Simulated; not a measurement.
# Infrared spectrum of SiO₂ from first principles

SiO₂ (space group P3₂21, No. 154), a = 5.022 Å and c = 5.510 Å. The modes were computed with PBE by linear response (a plane-wave cutoff of 420 eV and 6 × 6 × 4 k-points), at the computed lattice constants. Each line is drawn with a width of 6 cm⁻¹, chosen for the plot; the lines are those of transverse modes, and the longitudinal ones of polar modes lie higher.

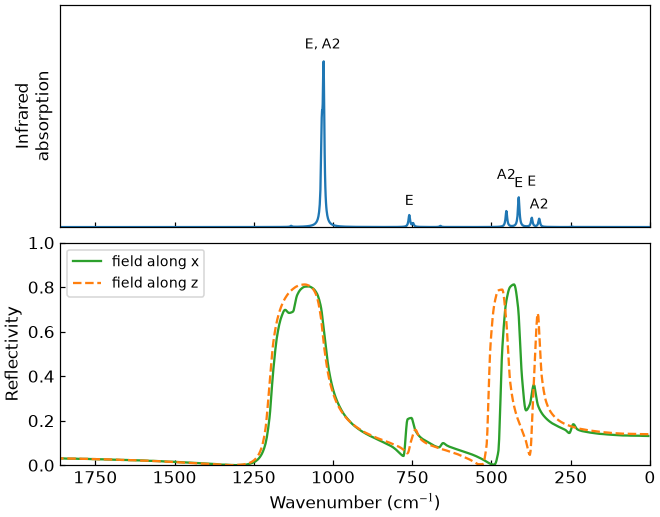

**At which wavenumber is the strongest infrared line?** 1029.7 cm⁻¹.

**How many lines does the infrared spectrum show, counting those above 3 % of the strongest?** Seven, although there are 24 optical modes at the zone centre.

```
frequency (cm⁻¹)  modes  symmetry  infrared (strongest = 100)
           113.7      2         E                           0
           160.9      1        A1                           0
           245.5      2         E                         0.3
           339.1      1        A1                           0
           349.3      1        A2                         5.5
           372.7      2         E                         6.0
           414.0      2         E                          20
           431.2      1        A1                           0
           452.9      1        A2                          11
           661.0      2         E                         0.8
           747.3      1        A2                         2.2
           759.3      2         E                         7.9
          1029.7      2         E                         100
          1035.3      1        A2                          53
          1047.4      1        A1                           0
          1132.0      2         E                         0.7
```

With the field along x more than 80 % of the light is reflected from about 425 to 440 cm⁻¹ and from about 1070 to 1090 cm⁻¹: reststrahlen bands. The reflectivity treats each mode as an oscillator whose damping is assumed to be 2 % of its frequency.

Run time: 83 s on 4 threads of Arm Neoverse V2, shared host (DFPT phonons, PBE, SiO2, 9 atoms, k-mesh 6×6×4, cutoff 420 eV).
